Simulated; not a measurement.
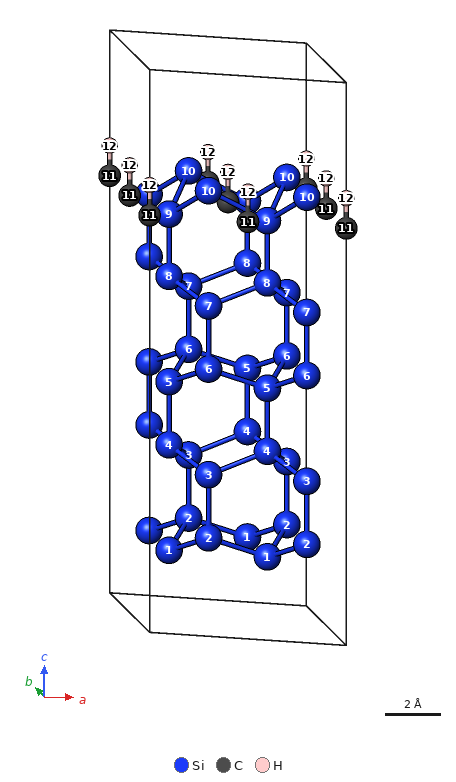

The structure as given in the input (ball-and-stick view of the 2 × 2 repeat of the cell, with the vacuum cut short, seen slightly off an axis; atoms are numbered from 1 in the order of the input).

# CHSi₁₀: single-point calculation (part 1 of 3)

CHSi₁₀ (slab, 12 atoms in the cell), computed with DFT, PBEsol, dispersion d3bjatm, plane waves, PAW, spin-polarised.

The structure derives from a Materials Project entry. Figures and captions count atoms from 1; the log counts them from 0 in places.

**The input**
```yaml
crystal:
  lattice:
    - [3.8248883545, 0.0, 0.0]
    - [-1.9124441773, 3.3124504817, 0.0]
    - [0.0, 0.0, 33.545432599]
  atoms:
    - { symbol: Si, position: [0.3333333333, 0.6666666667, 0.2533876996] }
    - { symbol: Si, position: [0.6666666667, 0.3333333333, 0.2771414802] }
    - { symbol: Si, position: [0.6666666667, 0.3333333333, 0.3476524086] }
    - { symbol: Si, position: [0.3333333333, 0.6666666667, 0.371406189] }
    - { symbol: Si, position: [0.3333333333, 0.6666666667, 0.4419171174] }
    - { symbol: Si, position: [0.6666666667, 0.3333333333, 0.4658553086] }
    - { symbol: Si, position: [0.6666666667, 0.3333333333, 0.5364139706] }
    - { symbol: Si, position: [0.3333333333, 0.6666666667, 0.5597596031] }
    - { symbol: Si, position: [0.3333333333, 0.6666666667, 0.6293427807] }
    - { symbol: Si, position: [0.6666666667, 0.3333333333, 0.6653007008] }
    - { symbol: C, position: [0.0, 0.0, 0.6403142734], spin: 1.0 }
    - { symbol: H, position: [0.0, 0.0, 0.6739942861] }
basis:
  ecutwfc: 420
kpoints:
  mp_grid: { grid: [9, 9, 1] }
hamiltonian:
  xc: pbesol
  dispersion: d3bjatm
scf:
  occupations: { method: gaussian, width: 0.05 }
  convergence: { dr2_threshold: 1.0e-09 }
output:
  forces: true
  eigenvalues: true
magnetization:
  spin_polarized: true
efield:
  axis: 3
  dipole_correction: true
  ramp_width: 0.04
```

Hardware: 1 thread of Arm Neoverse V2, 24 GiB of memory available, shared host.

Run as:
```bash
dft run input.yaml --threads 1 --pin off --max-ram 2560MiB --backend cpu --events-out ev --progress --plain --runs-dir out
```

**Output**
```
Engine: dft, aarch64-unknown-linux-gnu
Pseudopotentials: kind: paw
Pseudopotential: Si, paw, valence charge 4, recommended cutoff 420 eV (normal), Si.paw
Pseudopotential: C, paw, valence charge 4, recommended cutoff 420 eV (normal), C.paw
Pseudopotential: H, paw, valence charge 1, recommended cutoff 420 eV (normal), H.paw
Functional definition: PBEsol
  exchange = pbesol_x
  correlation = pbesol_c
Crystal: 12 atoms, lattice volume = 425.012 Å³
Basis set: ecut = 420 eV, 8321 PW (Γ), exchange–correlation on 54×54×450 points (8 copies of the dense FFT grid, shifted against one another)
Bands: 35, of which v1, the nominal top of the filled ones, is band 23 counted from 1 (22 counted from 0)
Symmetry: 6 space group operations
k-points: 12 of 81 (time reversal used)
Non-local potential: Si, projectors of the file, l = 0: 2, l = 1: 2, l = 2: 2
Non-local potential: C, projectors of the file, l = 0: 2, l = 1: 2, l = 2: 1
Non-local potential: H, projectors of the file, l = 0: 2, l = 1: 1
PAW form: soft (Blöchl's): semilocal exchange-correlation on the pseudo side does not see the compensation charge
PAW frozen core: Si, regenerated for the run's functional, and the local potential with it (the file was generated under x = pbe(κ = 0.804, μ = 0.2195149727645171), c = pbe(β = 0.06672455060314922))
PAW frozen core: C, regenerated for the run's functional, and the local potential with it (the file was generated under x = pbe(κ = 0.804, μ = 0.2195149727645171), c = pbe(β = 0.06672455060314922))
PAW one-centre angular grid: Si, 110 points (default); XC on 64 Gauss nodes
PAW one-centre angular grid: C, 110 points (default); XC on 64 Gauss nodes
PAW one-centre angular grid: H, 110 points (default); XC on 64 Gauss nodes
Initial density: superposition of atomic densities (neutral atoms: chi_scale 0, normalization atom)
Starting moments: Σ|m| = 1 μB on 1 of 12 sites
Initial wavefunctions: pseudopotential atomic-orbital guess
Functional: x = pbesol(κ = 0.804, μ = 0.12345679012345678), c = pbesol(β = 0.046)
```

Run time: the run behind this (12 atoms in its input) took 1.7 min of wall time on one thread of Arm Neoverse V2. The machine was shared, and the program was a development build.
